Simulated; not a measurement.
Single-point calculation, with input and output: TiBi2O4F2

- system: TiBi2O4F2 (I4/mmm, 9 atoms in the cell)
- method: DFT PBE+U, scalar-relativistic, plane waves, PAW, Ueff = 4 eV on Ti d, no spin polarisation

The structure derives from a Materials Project entry.

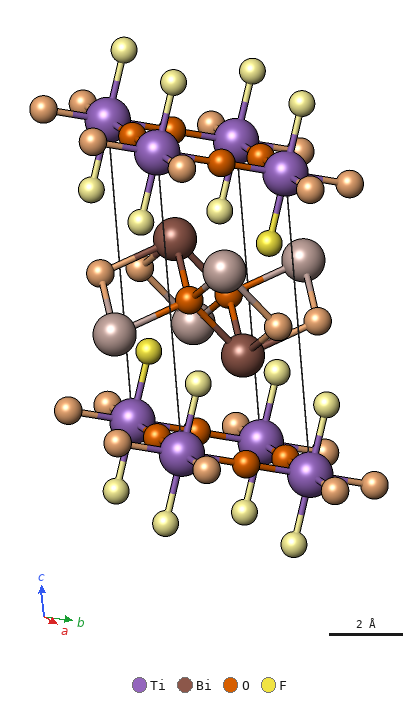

Figure 1. The input geometry (ball-and-stick view of the cell of the calculation, seen slightly off an axis; neighbours outside the cell are drawn fainter). An atom can appear more than once, as a periodic image. Near neighbours in the periodic cell (some may lie outside the picture): Ti has 2 F at 1.99 Å and 4 O at 1.94 Å; Bi has 4 O at 2.32 Å; O has 4 Bi at 2.32 Å; O has 2 Ti at 1.94 Å; F has 1 Ti at 1.99 Å.

## Input
```yaml
crystal:
  lattice:
    - [0.0, -3.870696, 0.0]
    - [3.870696, 0.0, 0.0]
    - [-1.935348, 1.935348, 7.825313]
  atoms:
    - { symbol: Ti, position: [0.0, 0.0, 0.0] }
    - { symbol: Bi, position: [0.668381, 0.668381, 0.336762] }
    - { symbol: Bi, position: [0.331619, 0.331619, 0.663238] }
    - { symbol: O, position: [0.75, 0.25, 0.5] }
    - { symbol: O, position: [0.25, 0.75, 0.5] }
    - { symbol: O, position: [0.0, 0.5, 0.0] }
    - { symbol: O, position: [0.5, 0.0, 0.0] }
    - { symbol: F, position: [0.872695, 0.872695, 0.74539] }
    - { symbol: F, position: [0.127305, 0.127305, 0.25461] }
basis:
  ecutwfc: 420
  fft_grid_basis: typed
kpoints:
  mp_grid: { grid: [8, 8, 8] }
hamiltonian:
  xc: pbe
  hubbard: { sites: [{ species: Ti, l: d, u_eff: 4.0 }] }
  pseudopotentials: { kind: paw }
scf:
  occupations: { method: gaussian, width: 0.05 }
output:
  forces: true
  stress: true
  eigenvalues: true
  bader: true
  write_density: true
  volumetric_format: npy
  elf: true
```

Hardware: 2 threads of Arm Neoverse N1, 98 GiB of memory available, shared host.

Command:
```bash
dft run input.yaml --threads 2 --pin off --max-ram 4096MiB --backend cpu --events-out ev --progress --plain --runs-dir out
```

## Output
```
Ti: projections on atomic orbitals take those of the free atom [Ne] 3s2 3p6 3d2 4s2, of charge +0.00 (hamiltonian.pseudopotentials.projection_atoms); the dataset's partial waves leave at most 4.1e-7 of an orbital's norm unspanned inside its sphere
Bi: projections on atomic orbitals take those of the free atom [Xe 4f14] 5d10 6s2 6p3, of charge +0.00 (hamiltonian.pseudopotentials.projection_atoms); the dataset's partial waves leave at most 4.7e-5 of an orbital's norm unspanned inside its sphere
O: projections on atomic orbitals take those of the free atom [He] 2s2 2p4, of charge +0.00 (hamiltonian.pseudopotentials.projection_atoms); the dataset's partial waves leave at most 1.9e-8 of an orbital's norm unspanned inside its sphere
F: projections on atomic orbitals take those of the free atom [He] 2s2 2p5, of charge +0.00 (hamiltonian.pseudopotentials.projection_atoms); the dataset's partial waves leave at most 1.6e-8 of an orbital's norm unspanned inside its sphere
Engine: dft, aarch64-unknown-linux-gnu
Pseudopotentials: kind: paw
Pseudopotential: Ti, paw, valence charge 12, recommended cutoff 420 eV (normal), Ti.paw
Pseudopotential: Bi, paw, valence charge 15, recommended cutoff 420 eV (normal), Bi.paw
Pseudopotential: O, paw, valence charge 6, recommended cutoff 420 eV (normal), O.paw
Pseudopotential: F, paw, valence charge 7, recommended cutoff 420 eV (normal), F.paw
Functional definition: PBE
  parameter kappa = 0.804
  parameter beta = 0.06672455060314922
  exchange = pbe_x(kappa = kappa, mu = beta*pi^2/3)
  correlation = pbe_c(beta = beta)
Crystal: 9 atoms, lattice volume = 117.241 Å³
Basis set: ecut = 420 eV, 2295 PW (Γ), exchange–correlation on 54×54×120 points (8 copies of the dense FFT grid, shifted against one another)
Bands: 49, of which v1, the nominal top of the filled ones, is band 40 counted from 1 (39 counted from 0)
Symmetry: 16 space group operations
Space group: I4/mmm (ITA 139), of the structure as read, at distance tolerance 4.9e-5 Å
k-points: 59 of 512
Non-local potential: Ti, projectors of the file, l = 0: 3, l = 1: 2, l = 2: 3, l = 3: 1
Non-local potential: Bi, projectors of the file, l = 0: 2, l = 1: 2, l = 2: 2, l = 3: 2
Non-local potential: O, projectors of the file, l = 0: 2, l = 1: 2, l = 2: 1
Non-local potential: F, projectors of the file, l = 0: 2, l = 1: 2, l = 2: 1
PAW form: soft (Blöchl's): semilocal exchange-correlation on the pseudo side does not see the compensation charge
PAW one-centre angular grid: Ti, 590 points (default); XC on 64 Gauss nodes
PAW one-centre angular grid: Bi, 590 points (default); XC on 64 Gauss nodes
PAW one-centre angular grid: O, 110 points (default); XC on 64 Gauss nodes
PAW one-centre angular grid: F, 110 points (default); XC on 64 Gauss nodes
Initial density: superposition of atomic densities (chi_scale 0.1, normalization cell, long waves of neutral atoms under a Hubbard term (reshape's long-wave potential 0.05 eV rms, cloud 2.26 Å wide))
Initial wavefunctions: pseudopotential atomic-orbital guess
Functional: x = pbe(κ = 0.804, μ = 0.2195149727645171), c = pbe(β = 0.06672455060314922)
SCF iter   1: F=—  HF=-31187.431017 eV  |F-HF|=—  |Δ(HF+E_count)|=         —  Δρ=1.78e-1  dr2=4.26e1  ethr=3.10e-3  ⟨swp⟩=6.0  Hψ=11888  notcnv=0  defer=3
preconditioner: auto → Resta (q_TF=auto, 2.560 Å⁻¹)  ε∞=4.6  [insulator: Δε(μ)=0.614 eV  Ē_g=15.395 eV  σ=0.050 eV  W_gap=1.00  n_scr=34 (ndim 8)  ℏωp=29.1 eV  f_vac=0.000  D(μ)=0.00/eV (n_scr^D=0)  ε∞_Penn≈4.6]
SCF iter   2: F=—  HF=-31181.181706 eV  |F-HF|=—  |Δ(HF+E_count)|=    6.25e0  Δρ=1.01e-1  dr2=6.30e0  ethr=3.10e-3  ⟨swp⟩=4.0  Hψ=7356  notcnv=0  defer=232
SCF iter   3: F=—  HF=-31179.766752 eV  |F-HF|=—  |Δ(HF+E_count)|=    1.41e0  Δρ=3.24e-2  dr2=9.90e-1  ethr=3.10e-3  ⟨swp⟩=2.0  Hψ=5540  notcnv=0  defer=238
SCF iter   4: F=—  HF=-31179.663778 eV  |F-HF|=—  |Δ(HF+E_count)|=   1.03e-1  Δρ=1.60e-2  dr2=3.74e-1  ethr=1.24e-3  ⟨swp⟩=2.2  Hψ=5976  notcnv=0  defer=237
SCF iter   5: F=—  HF=-31179.597506 eV  |F-HF|=—  |Δ(HF+E_count)|=   6.63e-2  Δρ=7.21e-3  dr2=8.18e-2  ethr=4.68e-4  ⟨swp⟩=3.2  Hψ=4302  notcnv=0  defer=238
SCF iter   6: F=—  HF=-31179.581032 eV  |F-HF|=—  |Δ(HF+E_count)|=   1.65e-2  Δρ=2.53e-3  dr2=9.70e-3  ethr=1.02e-4  ⟨swp⟩=2.3  Hψ=4169  notcnv=0  defer=222
SCF iter   7: F=—  HF=-31179.580641 eV  |F-HF|=—  |Δ(HF+E_count)|=   3.90e-4  Δρ=2.00e-3  dr2=4.24e-3  ethr=1.21e-5  ⟨swp⟩=2.3  Hψ=5318  notcnv=0  defer=222
SCF iter   8: F=—  HF=-31179.580020 eV  |F-HF|=—  |Δ(HF+E_count)|=   6.22e-4  Δρ=6.38e-4  dr2=4.59e-4  ethr=5.30e-6  ⟨swp⟩=2.0  Hψ=4269  notcnv=0  defer=222
SCF iter   9: F=—  HF=-31179.579981 eV  |F-HF|=—  |Δ(HF+E_count)|=   3.89e-5  Δρ=1.47e-4  dr2=2.78e-5  ethr=5.74e-7  ⟨swp⟩=2.0  Hψ=3706  notcnv=0  defer=222
SCF iter  10: F=—  HF=-31179.579992 eV  |F-HF|=—  |Δ(HF+E_count)|=   1.07e-5  Δρ=3.27e-5  dr2=1.78e-6  ethr=3.47e-8  ⟨swp⟩=2.0  Hψ=4107  notcnv=0  defer=222
SCF iter  11: F=-31179.579993 eV  HF=-31179.579993 eV  |F-HF|=5.79e-8  |Δ(HF+E_count)|=   1.33e-6  Δρ=9.55e-6  dr2=9.09e-8  ethr=1.25e-10  ⟨swp⟩=10.8  Hψ=15986  notcnv=0
SCF 1 converged in 11 iterations: F = -31179.579993 eV  dr2 = 9.09e-8
  greatest PAW one-centre occupation: 0.999 electrons in one spin orbital (limit 2), on the Ti atom at site 0 (counted from 0), in its partial waves of l = 0
```

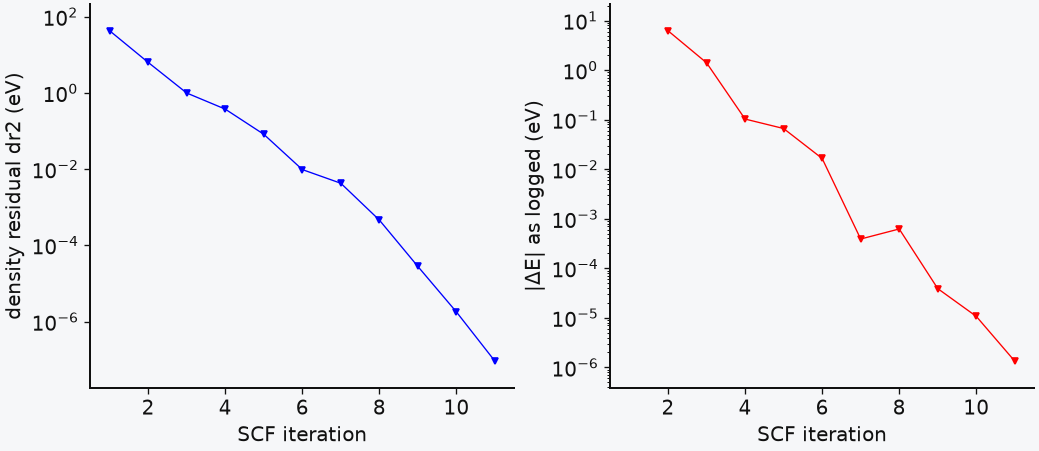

Figure 2. Convergence of the self-consistent field: density residual dr2 and size of the energy change against the SCF iteration. The residual falls at every step.

```
SCF converged after 11 iterations
Free energy (F): -31179.579993 eV
Harris-Foulkes:  -31179.579993 eV  (|F-HF|=5.79e-8)
Internal energy: -31179.579993 eV  (E = F + TS)
E sigma→0 (E₀):  -31179.579993 eV
Fermi energy:    11.501506 eV
--- Per-component energies (eV) ---
  E_band       = -361.876558
  E_kinetic    = 1984.732251
  E_local      = -5795.741757  (includes V_loc(G=0)·N_el)
  E_nonlocal   = 1468.707961
  E_hartree    = 1992.934480
  E_xc         = -857.920239
  E_vxc        = -995.130119  (∫ρ·V_xc dr)
  E_hubbard    = 3.249058  (on-site DFT+U / exact-exchange correction)
  E_vhub       = 2.284062  (the Hubbard potential's part of the band-sum identity)
  E_paw        = -23402.829794  (= ΣΔE_a)
  E_vpaw       = -1012.616518  (= ΣTr[D̂ρ^β])
  E_aug_tail   = 0.013325  (compensation charges beyond the density's cutoff)
  E_ewald      = -6572.725277
  E_smearing   = -0.000000  (= −TS)
  E_closure    = 0.000000  (closes the sum)
  Σ components = -31179.579993   (vs F -31179.579993, Δ=0.00e0)
--- Forces (eV/Å), atoms counted from 1 ---
  atom   1  Ti    -0.00000000    -0.00000000     0.00000000
  atom   2  Bi    -0.00000000     0.00000000    -0.06617313
  atom   3  Bi     0.00000000     0.00000000     0.06617313
  atom   4  O     -0.00000000    -0.00000000     0.00000000
  atom   5  O      0.00000000    -0.00000000    -0.00000000
  atom   6  O     -0.00000000     0.00000000    -0.00000000
  atom   7  O     -0.00000000     0.00000000     0.00000000
  atom   8  F      0.00000000     0.00000000    -0.01938767
  atom   9  F     -0.00000000     0.00000000     0.01938767
  max |Σ_I F_I| component: 2.17e-19 eV/Å
--- Stress (GPa, compression-positive) ---
        0.969538      -0.000000       0.000000
       -0.000000       0.969538      -0.000000
        0.000000      -0.000000       0.583246
  P = ⅓ Tr σ = 0.8408 GPa (8.408 kbar)
--- Band table (eV; the first three rows and the last of 59) ---
  k-point 0: bands = ["-47.6595", "-24.1136", "-23.7320", "-23.7320", "-13.2351", "-13.1310", "-13.1215", "-12.9332", "-12.8984", "-12.8984", "-12.8697", "-12.8455", "-12.8314", "-12.8314", "-12.7835", "-12.6641", "-9.2953", "-6.8549", "-6.5334", "-5.7796", "-0.6227", "1.9228", "4.0889", "4.0889", "4.6476", "5.0398", "5.2304", "5.2304", "6.0957", "6.0957", "7.3331", "7.6655", "7.6655", "7.7339", "8.2256", "8.2256", "9.1359", "9.2754", "10.0619", "10.0619", "12.0728", "12.5986", "12.9272", "12.9272", "13.1631", "14.2216", "14.5863", "14.5864", "14.5864"]
  k-point 1: bands = ["-47.6595", "-24.1136", "-23.7320", "-23.7320", "-13.2396", "-13.1230", "-13.1216", "-12.9332", "-12.8984", "-12.8984", "-12.8697", "-12.8455", "-12.8314", "-12.8314", "-12.7812", "-12.6708", "-9.2941", "-6.8549", "-6.5338", "-5.7796", "-0.6136", "1.9022", "4.0901", "4.0901", "4.6179", "5.0742", "5.2253", "5.2253", "6.0999", "6.0999", "7.3314", "7.6684", "7.6684", "7.7970", "8.2231", "8.2231", "9.0804", "9.2791", "10.0626", "10.0626", "12.0952", "12.5986", "12.9256", "12.9256", "13.0977", "14.2215", "14.5695", "14.5695", "14.6192"]
  k-point 2: bands = ["-47.6595", "-24.1136", "-23.7320", "-23.7320", "-13.2485", "-13.1216", "-13.1052", "-12.9332", "-12.8985", "-12.8985", "-12.8698", "-12.8455", "-12.8313", "-12.8313", "-12.7739", "-12.6893", "-9.2911", "-6.8549", "-6.5348", "-5.7796", "-0.5913", "1.8525", "4.0928", "4.0928", "4.5584", "5.1450", "5.2128", "5.2128", "6.1102", "6.1102", "7.3270", "7.6752", "7.6752", "7.9683", "8.2170", "8.2170", "8.9305", "9.2873", "10.0644", "10.0644", "12.1157", "12.5986", "12.9215", "12.9215", "12.9942", "14.2214", "14.5308", "14.5308", "14.6701"]
  k-point 58: bands = ["-47.6568", "-24.1079", "-23.7895", "-23.7895", "-13.3443", "-13.2387", "-13.0820", "-13.0820", "-12.8521", "-12.8521", "-12.8318", "-12.8318", "-12.8233", "-12.8231", "-12.6019", "-12.5127", "-7.6666", "-7.6666", "-5.4735", "-5.4735", "-0.7523", "-0.7410", "3.7634", "3.7634", "4.4074", "4.8145", "4.8145", "4.9490", "5.8687", "6.0241", "6.0259", "6.6062", "6.8498", "6.8498", "7.5711", "8.4049", "8.4050", "8.6060", "8.6060", "10.9503", "13.0350", "13.0350", "14.2974", "14.2974", "14.5989", "15.2147", "15.3675", "15.3675", "15.5315"]
Occupation matrices written to [file]
--- Bader charges: 9 sites ---
  site symbol  charge [e]  shift [e]
     0     Ti      2.4080     0.0040
     1     Bi      1.9513     0.0014
     2     Bi      1.9513     0.0014
     3      O     -1.1474     0.0014
     4      O     -1.1474     0.0014
     5      O     -1.2119     0.0017
     6      O     -1.2119     0.0017
     7      F     -0.7959     0.0003
     8      F     -0.7959     0.0003
  estimated error of the sums over rays = 5.8e-4 e
```

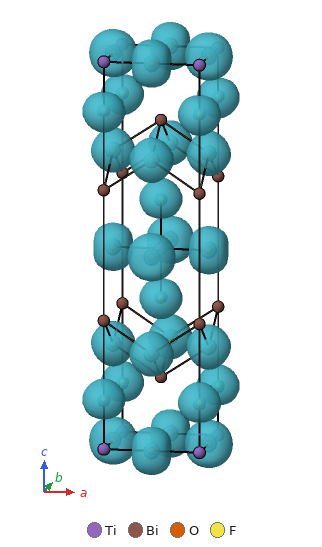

Figure 3. Isosurface of the electron localisation function at 0.65 (cyan), seen slightly off an axis. Only the valence region is drawn (cores and ρ < 0.01 e/Å³ removed). Sticks mark near contacts. The outline is the cell set on symmetry axes. Profiles from the grid: Ti–O (1.94 Å): the ELF is about 0.20 at the midpoint. Ti–F (1.99 Å): the ELF is about 0.15 at the midpoint. Core electrons are frozen (PAW), so the fields are smoothed inside the atomic spheres.

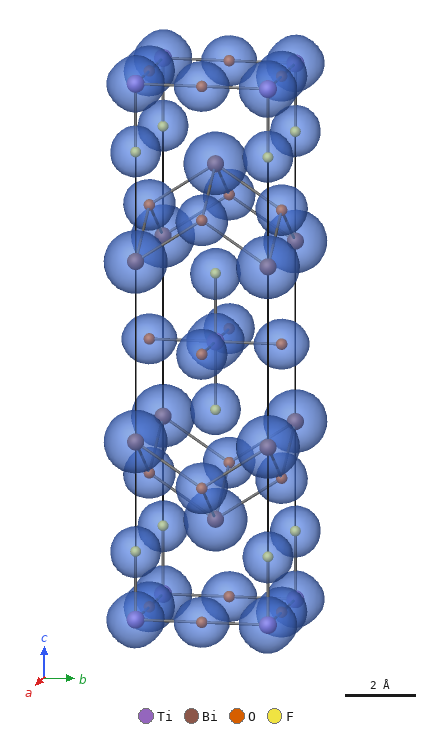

Figure 4. Isosurface of the valence pseudo-density at 1 e/Å³ (blue), seen slightly off an axis. Sticks mark near contacts. The outline is the cell set on symmetry axes. At this value the density breaks into separate islands; it holds about 70 % of the electrons treated as valence (semicore included). It is pinched off along the Ti–O (1.94 Å), Ti–F (1.99 Å) and Bi–O (2.32 Å) contacts. On the grid the lowest density along these lines, outside the cores, is 0.75 e/Å³ (Ti–O, 1.94 Å), 0.55 e/Å³ (Ti–F, 1.99 Å) and 0.47 e/Å³ (Bi–O, 2.32 Å).

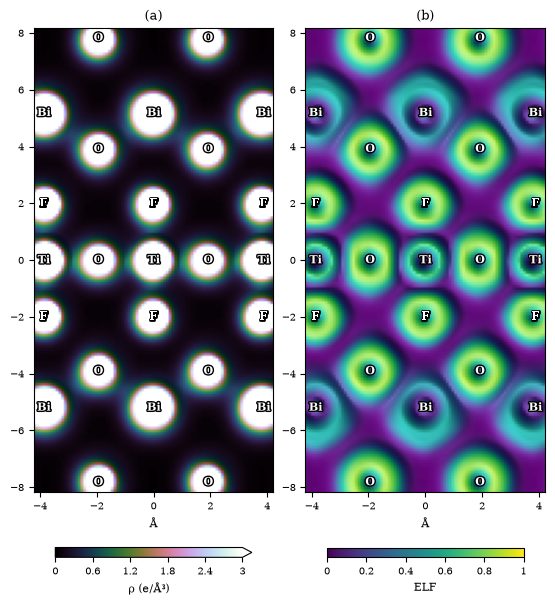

Figure 5. (a) valence electron density; (b) electron localisation function on the (100) plane of the conventional cell. Ti–O (1.94 Å): the density is about 0.75 e/Å³ at the midpoint; the ELF is about 0.20 at the midpoint. Ti–F (1.99 Å): ρ is about 0.55 e/Å³ halfway; the ELF is about 0.15 at the midpoint. Bi–O (2.32 Å): ρ is about 0.48 e/Å³ halfway; the ELF peaks at about 0.85 in the valence shell of O, 0.6 Å from its nucleus, and drops to about 0.20 between the two atoms. Away from the nuclei the density in this plane falls to 0.02 e/Å³ at its lowest. The strong features right at Ti and Bi lie inside the PAW spheres (semicore, d or f shells) and say nothing about bonding.

## Summary

| quantity | value |
| --- | --- |
| outcome | converged |
| space group (tolerance 0.01 Å) | I4/mmm (139) |
| electrons treated | 80 |
| free energy | −31179.5800 eV |
| Fermi energy | 11.502 eV |
| gap on the k-point mesh | 1.10 eV |
| pressure | 0.84 GPa |
| largest force (length of the vector) | 0.066 eV/Å |
| wall time | 78 s (CPU time 2.6 min) |
| peak memory | 0.77 GiB |

## Notes

Spin–orbit coupling is left out, which matters for Bi.
